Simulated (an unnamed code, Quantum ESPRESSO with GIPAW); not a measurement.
# Solid-state NMR of ScCl3 by GIPAW, part 2 of 2

The task is to compute the NMR parameters of ScCl3 site by site.

Quantum ESPRESSO with GIPAW; PBE.

So far. Step 3 (Magnetic response): An axis of order three or more runs through Sc, so two principal values coincide and the skew is ±1. In this run the largest span is that of Cl (site symmetry 1), with principal values 377.6, 396.0 and 474.3 ppm.

### 4. Electric field gradients

Level of this step: DFT, PBE, plane-wave PAW, default files, scalar-relativistic, field gradients (unnamed code).

45Sc and 35Cl have a quadrupole moment, which couples to the field gradient and broadens the lines. The gradient is a property of the ground-state density and needs no response; it is taken from a second code that counts the whole PAW charge. C_Q = eQV_zz/h, with Q = -0.22 barn for 45Sc, -0.08112 barn for 35Cl.

This step: DFT, PBE, plane-wave PAW, default files (PAW set soft_2), scalar-relativistic, field gradients (unnamed code), on the same atoms.

Contents of input.yaml:

```yaml
crystal:
  lattice:
    - [3.2445363169, 1.8732339159, 6.7990815179]
    - [-3.2445363169, 1.8732339159, 6.7990815179]
    - [0.0, -3.7464678318, 6.7990815179]
  atoms:
    - { symbol: Sc, position: [0.333317896, 0.333317896, 0.333317896] }
    - { symbol: Sc, position: [0.666682104, 0.666682104, 0.666682104] }
    - { symbol: Cl, position: [0.7015552875, 0.4385219687, 0.0700730145] }
    - { symbol: Cl, position: [0.0700730145, 0.7015552875, 0.4385219687] }
    - { symbol: Cl, position: [0.4385219687, 0.0700730145, 0.7015552875] }
    - { symbol: Cl, position: [0.2984447125, 0.5614780313, 0.9299269855] }
    - { symbol: Cl, position: [0.9299269855, 0.2984447125, 0.5614780313] }
    - { symbol: Cl, position: [0.5614780313, 0.9299269855, 0.2984447125] }
kpoints:
  mp_grid: { grid: [3, 3, 3] }
scf:
  occupations: { method: fixed }
hamiltonian:
  xc: pbe
output:
  forces: false
  stress: false
  efg: { quadrupole_moments_barn: { Sc: -0.22, Cl: -0.08112 } }
```

Launch:

```console
$ dft run input.yaml --threads 4 --pin off --max-ram 8192MiB --backend cpu --events-out ev --progress --plain --runs-dir out
```

The program printed:

```text
[... set-up, SCF cycles and energies left out ...]
--- PAW observables at the nuclei: V_zz in 10²¹ V/m², potentials from the cell's mean, atoms counted from 1 ---
  atom   1  Sc V_zz =    +0.061405   η = 0.0000   by run symmetry: allowed   C_q = -0.3266 MHz
  atom   2  Sc V_zz =    +0.061405   η = 0.0000   by run symmetry: allowed   C_q = -0.3266 MHz
  atom   3  Cl V_zz =    -5.583344   η = 0.5048   by run symmetry: allowed   C_q = +10.9516 MHz
  atom   4  Cl V_zz =    -5.583344   η = 0.5048   by run symmetry: allowed   C_q = +10.9516 MHz
  atom   5  Cl V_zz =    -5.583344   η = 0.5048   by run symmetry: allowed   C_q = +10.9516 MHz
  atom   6  Cl V_zz =    -5.583344   η = 0.5048   by run symmetry: allowed   C_q = +10.9516 MHz
  atom   7  Cl V_zz =    -5.583344   η = 0.5048   by run symmetry: allowed   C_q = +10.9516 MHz
  atom   8  Cl V_zz =    -5.583344   η = 0.5048   by run symmetry: allowed   C_q = +10.9516 MHz
[the lines on potentials at the nuclei are left out]
```

The job ended after 1.6 s (4 threads of Arm Neoverse V1, shared host; peak memory 0.62 GiB).

The same from gipaw.x, job efg, which warns that it leaves out the neighbours' augmentation charge. V_zz in 10²¹ V/m²:

```
site  unnamed  gipaw.x  η_Q, first  η_Q, second
  Sc   0.061    0.195        0.00         0.00
  Cl  -5.583   -5.330        0.50         0.50
```

Among gradients over 0.05 the ratio is farthest from one on Sc, by 218 %; the first column is used below.

Among nuclei of half-integer spin the second-order effect is largest for 35Cl on Cl (spin 3/2, C_Q 10.95 MHz): at 9.4 T it moves the centre of gravity of the MAS line by -2111 ppm from δ_iso, and by a quarter of that at twice the field, by δ_Q = −(3/40)(C_Q/ν0)²(1 + η²/3)[I(I+1) − 3/4]/[I²(2I−1)²] × 10⁶ ppm with ν0 = 39.3 MHz. A line so broad is out of reach of MAS and is recorded static.

### 5. From shieldings to shifts

Covalently bonded atoms count as neighbours within 1.18 times the sum of their radii. Otherwise a cation's neighbours lie within 1.2 times its shortest bond (1.3 for large cations, each anion's radius taken off where they differ), and an anion's are the cations that count it.

```
site  atom no.  atoms in cell  surroundings  bonds (Å)  σ_iso (ppm)  C_Q (MHz)   η_Q
  Sc         1              2         ScCl6      2.506          453      -0.33  0.00
  Cl         3              6  bound to Sc2      2.506        416.0      10.95  0.50
```

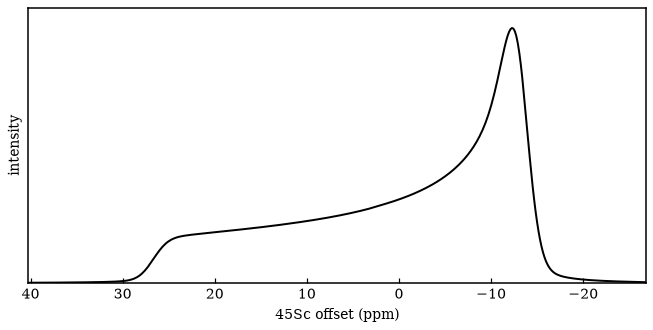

Simulated spectrum: 45Sc static powder, 7.05 T (73.0 MHz), central transition to second order, lines broadened by 3 ppm; the axis counts ppm from the isotropic position of Sc, as −Δσ; rigid lattice, with dipolar and J couplings and satellite transitions left out. Most prominent maxima (ppm: height): -12.3: 1.00.

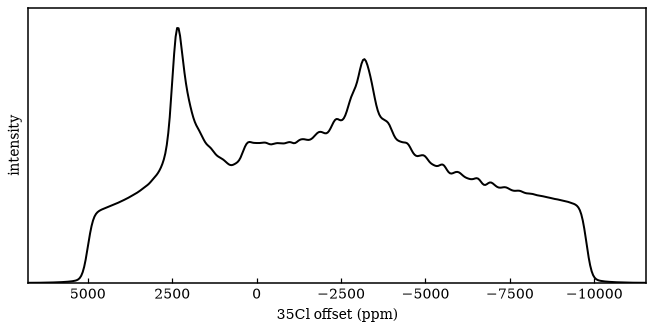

Simulated spectrum: 35Cl static powder, 9.4 T (39.3 MHz), central transition to second order, lines broadened by 295 ppm; the axis counts ppm from the isotropic position of Cl, as −Δσ; rigid lattice, with dipolar and J couplings and satellite transitions left out. Most prominent maxima (ppm: height): 2356: 1.00, -3192: 0.88.

### 6. Other settings and structures

Each row names what was changed: another functional shows how far the paramagnetic term hangs on the exchange-correlation form.

Changes of σ_iso (ppm) against the run above (PBE, cutoffs 60 and 410 Ry, mesh 3×3×3).

| run | f-sum miss | Sc | Cl |
| --- | --- | --- | --- |
| PBEsol | 0.016 | -12.1 | -20.0 |

### 7. What came out

```json
{
  "45Sc shielding without shape term": "453 ppm",
  "45Sc size of C_Q": "0.33 MHz",
  "35Cl shielding without shape term": "416.0 ppm",
  "35Cl size of C_Q": "10.95 MHz"
}
```

**Reading.** 45Sc has one site (ScCl6), with isotropic shielding 453 ppm (shape term left out) and C_Q -0.33 MHz. A shift needs a reference, δ = σ_ref − σ, fixed on measured compounds; for 45Sc of this kind at this level too few were at hand, or they scattered too widely about a line, so none is given. A finer mesh and a higher cutoff were not carried through on these files. The largest change with the functional is 20.0 ppm in absolute shielding; part of that drops out once each functional has its own reference line. This build of gipaw.x prints that it is not audited and that its numbers are no references by themselves. It also reports spline_ps as false although the input sets it; why was not traced. pw.x warned of eigenvalues not converged in some cycles of 2 ground-state runs, which then met the threshold.

[Banner, clock, file and message-heading lines were taken out of the pw.x and gipaw.x logs.]

[Logs are printed without paths, hosts, clocks, repeated set-up lines and the standing remarks that a program may print on its own settings, such as how far it seeks lower states.]

[Hosts, paths, dates, database ids (printed as entryN), source tags and the programs' standing remarks are cut or masked in the printed files.]

[Where no reference line passes its bar on scatter, no shift is given, so a measured shift of this compound may stand uncompared.]

[This study's Quantum ESPRESSO runs used a patched development version (8.0dev).]
